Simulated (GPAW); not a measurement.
# TePb: optical spectrum from first principles

Wanted: where TePb starts to absorb, how strongly, and its refractive index.

Program: GPAW 26.7.0. Level of theory: DFT, LDA, plane-wave PAW (GPAW data sets), scalar-relativistic, RPA, optical limit. Results are calculated unless marked as measured.

## 1. Starting point

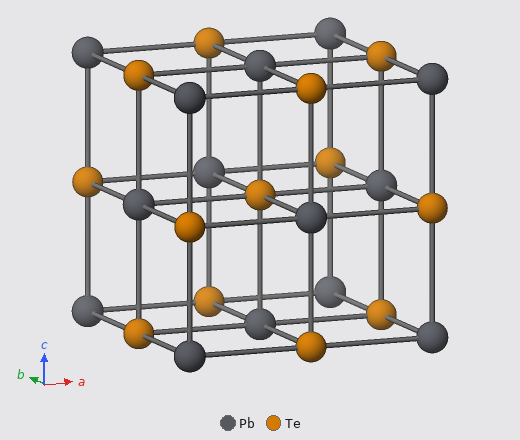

Start, viewed slightly off an axis; lead dark grey, tellurium orange. This picture shows the conventional cell, with its axes. Some periodic images of atoms are drawn too.

## 2. Ground state

The self-consistent density comes first; it also tells whether there is a gap, which decides the occupations and the need for a Drude term.

This step: DFT, LDA, plane-wave PAW (GPAW data sets), scalar-relativistic, ground state (GPAW 26.7.0).

File gs.py:

```python
from ase import Atoms
from ase.dft.bandgap import bandgap
from gpaw import GPAW, PW, FermiDirac

atoms = Atoms(['Pb', 'Te'],
              cell=[[0.000000000000, 3.231000000000, 3.231000000000],
                    [3.231000000000, 0.000000000000, 3.231000000000],
                    [3.231000000000, 3.231000000000, 0.000000000000]],
              scaled_positions=[[0.000000000000, 0.000000000000, 0.000000000000],
                                [0.500000000000, 0.500000000000, 0.500000000000]],
              pbc=[True, True, True])
atoms.calc = GPAW(mode=PW(400), xc='LDA', kpts={'size': (6, 6, 6), 'gamma': True},
                  occupations=FermiDirac(0.05), maxiter=150, txt='gs.txt')
print('energy (eV)', atoms.get_potential_energy())
print('Fermi level (eV)', atoms.calc.get_fermi_level())
print('valence electrons', atoms.calc.get_number_of_electrons())
print('gap (eV)', bandgap(atoms.calc, output=None)[0])
print('direct gap (eV)', bandgap(atoms.calc, direct=True, output=None)[0])
atoms.calc.write('gs.gpw')
```

Started as:

```
OMP_NUM_THREADS=1 python gs.py
```

Numbers of over 12 decimals in the logs are rounded to 6 here.

The log of the run:

```text
__  _  _
 | _ |_)|_||  |
 |__||  | ||/\| - 26.7.0

Versions:
  Python: 3.12.14
  ASE:    3.29.0
  Numpy:  2.5.5
  Scipy:  1.18.1
  Libxc:  7.0.0

Input parameters:
  mode=PW(ecut=400.0),
  kpts=MonkhorstPack(size=(6, 6, 6), gamma=True),
  maxiter=150,
  occupations=Occupations(name='fermi-dirac', width=0.05, fixmagmom=False),
  xc=XC(name='LDA')

Diagonalizing LCAO Hamiltonian
Converting LCAO to pw mode

                 Te

       Pb

Atoms  # Å, Bohr magnetons
|   | symbol |        x |        y |        z |    initial magnetic moments |
| 0 |     Pb | 0.000000 | 0.000000 | 0.000000 | ( 0.0000,  0.0000,  0.0000) |
| 1 |     Te | 3.231000 | 3.231000 | 3.231000 | ( 0.0000,  0.0000,  0.0000) |

Unit cell  # Å
| periodic |        x |        y |        z |  lengths |    angles |
|      yes | 0.000000 | 3.231000 | 3.231000 | 4.569324 | 60.000000 |
|      yes | 3.231000 | 0.000000 | 3.231000 | 4.569324 | 60.000000 |
|      yes | 3.231000 | 3.231000 | 0.000000 | 4.569324 | 60.000000 |

Number of symmetries: 48
Symmetry operations  # r_c * U_cc + t_c -> r_c
|    | kind |            matrix            |
|  0 |  σ   |  1, 0, 0,  1, 0,-1,  1,-1, 0 |
|  1 |  C2  |  1, 0, 0,  1,-1, 0,  1, 0,-1 |
|  2 |  E   |  1, 0, 0,  0, 1, 0,  0, 0, 1 |
|  3 |  σ   |  1, 0, 0,  0, 0, 1,  0, 1, 0 |
|  4 |  C4  |  1, 0,-1,  1, 0, 0,  1,-1, 0 |
|  5 |  S6  |  1, 0,-1,  1,-1, 0,  1, 0, 0 |
|  6 |  σ   |  1, 0,-1,  0, 1,-1,  0, 0,-1 |
|  7 |  C3  |  1, 0,-1,  0, 0,-1,  0, 1,-1 |
|  8 |  S6  |  1,-1, 0,  1, 0, 0,  1, 0,-1 |
|  9 |  C4  |  1,-1, 0,  1, 0,-1,  1, 0, 0 |
| 10 |  C3  |  1,-1, 0,  0,-1, 1,  0,-1, 0 |
| 11 |  σ   |  1,-1, 0,  0,-1, 0,  0,-1, 1 |
| 12 |  σ   |  0, 1, 0,  1, 0, 0,  0, 0, 1 |
| 13 |  C4  |  0, 1, 0,  0, 1,-1, -1, 1, 0 |
| 14 |  C3  |  0, 1, 0,  0, 0, 1,  1, 0, 0 |
| 15 |  S6  |  0, 1, 0, -1, 1, 0,  0, 1,-1 |
| 16 |  C2  |  0, 1,-1,  1, 0,-1,  0, 0,-1 |
| 17 |  σ   |  0, 1,-1,  0, 1, 0, -1, 1, 0 |
| 18 |  S4  |  0, 1,-1,  0, 0,-1,  1, 0,-1 |
| 19 |  C4  |  0, 1,-1, -1, 1, 0,  0, 1, 0 |
| 20 |  C3  |  0, 0, 1,  1, 0, 0,  0, 1, 0 |
| 21 |  σ   |  0, 0, 1,  0, 1, 0,  1, 0, 0 |
| 22 |  S6  |  0, 0, 1,  0,-1, 1, -1, 0, 1 |
| 23 |  C4  |  0, 0, 1, -1, 0, 1,  0,-1, 1 |
| 24 |  S4  |  0, 0,-1,  1, 0,-1,  0, 1,-1 |
| 25 |  C3  |  0, 0,-1,  0, 1,-1,  1, 0,-1 |
| 26 |  C2  |  0, 0,-1,  0,-1, 0, -1, 0, 0 |
| 27 |  S6  |  0, 0,-1, -1, 0, 0,  0,-1, 0 |
| 28 |  S4  |  0,-1, 1,  1,-1, 0,  0,-1, 0 |
| 29 |  C4  |  0,-1, 1,  0, 0, 1, -1, 0, 1 |
| 30 |  C2  |  0,-1, 1,  0,-1, 0,  1,-1, 0 |
| 31 |  σ   |  0,-1, 1, -1, 0, 1,  0, 0, 1 |
| 32 |  C3  |  0,-1, 0,  1,-1, 0,  0,-1, 1 |
| 33 |  S6  |  0,-1, 0,  0, 0,-1, -1, 0, 0 |
| 34 |  S4  |  0,-1, 0,  0,-1, 1,  1,-1, 0 |
| 35 |  C2  |  0,-1, 0, -1, 0, 0,  0, 0,-1 |
| 36 |  C2  | -1, 1, 0,  0, 1, 0,  0, 1,-1 |
| 37 |  S6  | -1, 1, 0,  0, 1,-1,  0, 1, 0 |
| 38 |  S4  | -1, 1, 0, -1, 0, 1, -1, 0, 0 |
| 39 |  C3  | -1, 1, 0, -1, 0, 0, -1, 0, 1 |
| 40 |  S6  | -1, 0, 1,  0, 0, 1,  0,-1, 1 |
| 41 |  C2  | -1, 0, 1,  0,-1, 1,  0, 0, 1 |
| 42 |  C3  | -1, 0, 1, -1, 1, 0, -1, 0, 0 |
| 43 |  S4  | -1, 0, 1, -1, 0, 0, -1, 1, 0 |
| 44 |  C2  | -1, 0, 0,  0, 0,-1,  0,-1, 0 |
| 45 |  i   | -1, 0, 0,  0,-1, 0,  0, 0,-1 |
| 46 |  σ   | -1, 0, 0, -1, 1, 0, -1, 0, 1 |
| 47 |  C2  | -1, 0, 0, -1, 0, 1, -1, 1, 0 |

BZ-sampling:
  Number of BZ points: 216
  Number of IBZ points: 16

  Monkhorst-Pack size: [6, 6, 6]
  Monkhorst-Pack shift: [0.083333, 0.083333, 0.083333]

K-points  # in reciprocal-cell coordinates
|     |                                coordinates |     weight |
|   0 | (  0.00000000,   0.00000000,   0.00000000) | 0.00462963 |
|   1 | (  0.16666667,   0.16666667,   0.00000000) | 0.02777778 |
|   2 | (  0.16666667,   0.16666667,   0.16666667) | 0.03703704 |
|   3 | (  0.33333333,   0.16666667,   0.16666667) | 0.05555556 |
|   4 | (  0.33333333,   0.33333333,  -0.33333333) | 0.05555556 |
|   5 | (  0.33333333,   0.33333333,   0.00000000) | 0.02777778 |
|   6 | (  0.33333333,   0.33333333,   0.16666667) | 0.11111111 |
|   7 | (  0.33333333,   0.33333333,   0.33333333) | 0.03703704 |
|   8 | (  0.50000000,   0.33333333,  -0.33333333) | 0.11111111 |
|   9 | (  0.50000000,   0.33333333,  -0.16666667) | 0.05555556 |
| ... |                                            |            |
|  15 | (  0.50000000,   0.50000000,   0.50000000) | 0.01851852 |

Plane wave coefficients: 1243
Cutoff: 400.0 eV

Spin-components: 1 (collinear spins)
Bands:           13
Projectors:      11
Spin-degeneracy: 2
Datatype:        complex128

Parallelization:
  kpt:    1
  domain: 1
  band:   1

Density:
  Valence electrons: 20.0
  Components: 1
  Grid points: [24 24 24]
  Charge: 0.0  # |e|

Potential:
  Grid points: [24 24 24]

species:
  Pb:
    name:    Lead
    id:
    Z:       82.0
    valence: 14
    core:    68
    charge:  0.0  # [|e|]
    compensation charges:
      type: gauss
      rc: 0.38  # [Å]
      lmax: 2
    cutoffs:
      filter: 2.36  # [Å]
      core: 2.43  # [Å]
    projectors
    | kind |    occ | energy [eV] | rcut [Å] |
    |   6s |  2.000 |     -12.249 |    1.259 |
    |   6p |  2.000 |      -3.713 |    1.275 |
    |   5d | 10.000 |     -21.326 |    1.217 |
    |    s |        |      14.962 |    1.259 |
    |    p |        |      23.498 |    1.275 |
    |    d |        |       5.885 |    1.217 |

    Using partial waves for Pb as LCAO basis

  Te:
    name:    Tellurium
    id:
    Z:       52.0
    valence: 6
    core:    46
    charge:  0.0  # [|e|]
    compensation charges:
      type: gauss
      rc: 0.36  # [Å]
      lmax: 2
    cutoffs:
      filter: 2.09  # [Å]
      core: 3.17  # [Å]
    projectors
    | kind |    occ | energy [eV] | rcut [Å] |
    |   5s |  2.000 |     -15.337 |    1.180 |
    |   5p |  4.000 |      -6.113 |    1.196 |
    |    s |        |      11.875 |    1.180 |
    |    p |        |      21.098 |    1.196 |
    |    d |        |       0.000 |    1.238 |

    Using partial waves for Te as LCAO basis

Reference energy: -751608.429774  # eV

eigensolver:
  PPCG
  Converge bands: occupied
  niter=2

density mixing:
  MSR1-Mixer
  Pratt-step length: 0.05
  Maximum mixing coefficient: 0.75
  Old densities: 10
  SVD Regularization: 0.005
  Good broyden scale: 1.0
  Trust region scale: 1.0
  Backstep threshold: 4.0
  History deletion threshold: 6.0
  Fourier metric: weight=20.0, sigma=0.015

occupation numbers:
  Fermi-Dirac:
    width: 0.0500  # eV

poisson solver:
  ecut: 3200.0  # eV

xc functional:
  name: None

convergence criteria:
- Maximum [total energy] change in last 3 cyles: 0.0005 eV / valence electron
- Maximum integral of absolute [dens]ity change: 0.0001 electrons / valence electron
- Maximum integral of absolute [eigenst]ate change: 4e-08 eV^2 / valence electron
maximum number of iterations: 150

SCF iterations
|iter     |      energy | eigst |  dens |
|iter:   1||   -9.106862 | -0.07 |       |
|iter:   2||   -9.087609 | -1.87 | -1.37 |
|iter:   3||   -8.995458 | -1.99 | -1.42 |
|iter:   4||   -8.994039 | -3.81 | -1.96 |
|iter:   5||   -8.993921c| -4.73 | -2.43 |
|iter:   6||   -8.993924c| -5.74 | -3.31 |
|iter:   7||   -8.993924c| -6.97 | -3.88 |
|iter:   8||   -8.993924c| -7.96c| -4.46c|

Converged in 8 steps
SCF loop duration: 3.982 s (0.498 s/step)
Energy contributions relative to reference atoms: (reference = -751608.429774)

Energy contributions:
  Kinetic:          16.102501
  Coulomb:         -16.836084
  Zero:              0.180462
  External:          0.000000
  Xc:               -8.440774
  Entropy:          -0.000058
  Spinorbit:         0.000000
  ----------------------------
  Free energy:      -8.993954
  Extrapolated:     -8.993924

dipole moment: (-27.419551, -27.419551, -27.419551)  # |e|*Ang

Fermi level: 5.645
Eigenvalues  # (at kpt = [0.000, 0.000, 0.000])
| band index |      eig [eV] | occ [0-2] |
|          0 |       -11.284 |     2.000 |
|        ... |               |           |
|          2 |       -11.265 |     2.000 |
|          3 |       -11.265 |     2.000 |
|          4 |       -11.265 |     2.000 |
|          5 |        -6.723 |     2.000 |
|          6 |        -0.351 |     2.000 |
|          7 |         3.982 |     2.000 |
|          8 |         3.982 |     2.000 |
|          9 |         3.982 |     2.000 |
|         10 |         9.300 |     0.000 |
|         11 |         9.300 |     0.000 |
|         12 |         9.300 |     0.000 |

Gap: 0.617 eV
Transition (v -> c):
  (s=0, k=15, n=9, [0.50, 0.50, 0.50]) -> (s=0, k=15, n=10, [0.50, 0.50, 0.50])
No difference between direct/indirect transitions

--- standard output ---
energy (eV) -8.993924
Fermi level (eV) 5.644674
valence electrons 20.0
gap (eV) 0.616531
direct gap (eV) 0.616531
```

It took 5.6 s on 1 thread of Arm Neoverse V2, shared host; peak memory 0.14 GiB.

Read-outs, printed or worked out from the files:

* energy: -8.994 eV
* Fermi energy: 5.645 eV
* gap on the k-mesh: 0.6165 eV
* direct gap on the mesh: 0.6165 eV
* electrons: 20

There is a gap, 0.62 eV on this mesh (points off the mesh can give less), so no carriers' term is needed.

## 3. Bands for the response

The response needs many more empty bands than the density does.

This step: DFT, LDA, plane-wave PAW (GPAW data sets), scalar-relativistic, bands at fixed density (GPAW 26.7.0).

File nscf.py:

```python
from ase.dft.bandgap import bandgap
from gpaw import GPAW, FermiDirac

calc = GPAW('gs.gpw').fixed_density(kpts={'size': (16, 16, 16), 'gamma': True}, nbands=49, convergence={'bands': 43},
                                    occupations=FermiDirac(0.001), txt='nscf.txt')
print('gap (eV)', bandgap(calc, output=None)[0])
print('direct gap (eV)', bandgap(calc, direct=True, output=None)[0])
print('top band over the Fermi level (eV)', min(calc.get_eigenvalues(kpt=k)[42] for k in range(len(calc.get_ibz_k_points()))) - calc.get_fermi_level())
calc.write('full.gpw', mode='all')
```

Started as:

```
OMP_NUM_THREADS=1 python nscf.py
```

The log of the run:

```text
Diagonalizing LCAO Hamiltonian
Converting LCAO to pw mode
convergence criteria:
- Maximum integral of absolute [eigenst]ate change: 4e-08 eV^2 / valence electron
maximum number of iterations: 150

SCF iterations
|iter     |      energy | eigst |  dens |
|iter:   1||             | +3.63 |       |
|iter:   2||             | +2.33 |       |
|iter:   3||             | +1.44 |       |
|iter:   4||             | +0.47 |       |
|iter:   5||             | -0.30 |       |
|iter:   6||             | -1.10 |       |
|iter:   7||             | -1.82 |       |
|iter:   8||             | -2.62 |       |
|iter:   9||             | -3.36 |       |
|iter:  10||             | -4.13 |       |
|iter:  11||             | -4.83 |       |
|iter:  12||             | -5.54 |       |
|iter:  13||             | -6.19 |       |
|iter:  14||             | -6.78 |       |
|iter:  15||             | -7.32 |       |
|iter:  16||             | -7.78c|       |
SCF steps: 16
  __  _  _
 | _ |_)|_||  |
 |__||  | ||/\| - 26.7.0

Versions:
  Python: 3.12.14
  ASE:    3.29.0
  Numpy:  2.5.5
  Scipy:  1.18.1
  Libxc:  7.0.0

Input parameters:
  mode=PW(ecut=400.0),
  convergence={'bands': 43},
  gpts=array([24, 24, 24]),
  kpts=MonkhorstPack(size=(16, 16, 16), gamma=True),
  maxiter=150,
  nbands=49,
  occupations=Occupations(name='fermi-dirac', width=0.001, fixmagmom=False),
  parallel={},
  xc=XC(name='LDA')

--- standard output ---
gap (eV) 0.616531
direct gap (eV) 0.616531
top band over the Fermi level (eV) 27.947852
```

Run time: 3.9 min. Hardware: 1 thread; peak memory 0.32 GiB.

## 4. Dielectric function, RPA

Local fields let the induced charge screen the field inside the cell, which as a rule lowers ε, most along directions where the density is uneven.

This step: DFT, LDA, plane-wave PAW (GPAW data sets), scalar-relativistic, RPA, optical limit (GPAW 26.7.0).

File df.py:

```python
from gpaw.response.df import DielectricFunction

df = DielectricFunction('full.gpw', frequencies={'type': 'nonlinear', 'domega0': 0.03, 'omega2': 8},
                        ecut=50,
                        eta=0.1,
                        nbands=43,
                        txt='df.txt')
for direction in ['x']:
    df.get_dielectric_function(xc='RPA', direction=direction, filename=f'df_{direction}.csv')
```

Started as:

```
OMP_NUM_THREADS=1 python df.py
```

The log of the run:

```text
Using integrator: PointIntegrator
NonLinearFrequencyDescriptor(from 0.000 to 49.084 eV, 463 points)
Nonperiodic BCs:  [False False False]
Using integrator: PointIntegrator
NonLinearFrequencyDescriptor(from 0.000 to 49.084 eV, 463 points)
Nonperiodic BCs:  [False False False]

Calculating chi0 body with:
    Ground state adapter containing:
    Number of spins: 1
    Number of kpoints: 4096
    Number of irreducible kpoints: 145
    Number of completely occupied states: 10
    Number of partially occupied states: 10

    Linear response parametrization:
    q_c: [0.0, 0.0, 0.0]
    Number of frequency points: 463
    Planewave cutoff: 50.0
    Number of bands: 43
    Number of planewaves: 59
    Broadening (eta): 0.1

Integrating chi0 body.

Symmetries of q_c:
    Direct symmetries (Uq -> q): 48
    Indirect symmetries (TUq -> q): 0
In total 48 allowed symmetries.

145 groups of equivalent kpoints. 96.4599609375% reduction.

Integral kind: spectral function

Calculating chi0 optical extensions with:
    Ground state adapter containing:
    Number of spins: 1
    Number of kpoints: 4096
    Number of irreducible kpoints: 145
    Number of completely occupied states: 10
    Number of partially occupied states: 10

    Linear response parametrization:
    Number of frequency points: 463
    Planewave cutoff: 50.0
    Number of bands: 43
    Number of planewaves: 59
    Broadening (eta): 0.1
Integrating chi0 head and wings.

Symmetries of q_c:
    Direct symmetries (Uq -> q): 48
    Indirect symmetries (TUq -> q): 0
In total 48 allowed symmetries.

145 groups of equivalent kpoints. 96.4599609375% reduction.

Integral kind: spectral function wings
```

Elapsed: 29 s, on 1 thread; peak memory 0.31 GiB.

This step gave:

| Quantity | Value |
| --- | --- |
| electronic dielectric constant ε∞, mean over x, y and z (by symmetry where fewer were run) | 30.09 |
| centre of weight of the strongest loss peak in the window | 14.23 eV |

(Part 1 of 2 ends here.)

[Machine, clock and banner lines and Python warnings are left out of the logs.]

[Logs are printed without paths, hosts, clocks, repeated set-up lines and the standing remarks that a program may print on its own settings, such as how far it seeks lower states.]

[Hosts, paths, dates, database ids (printed as entryN), source tags and the programs' standing remarks are cut or masked in the printed files.]
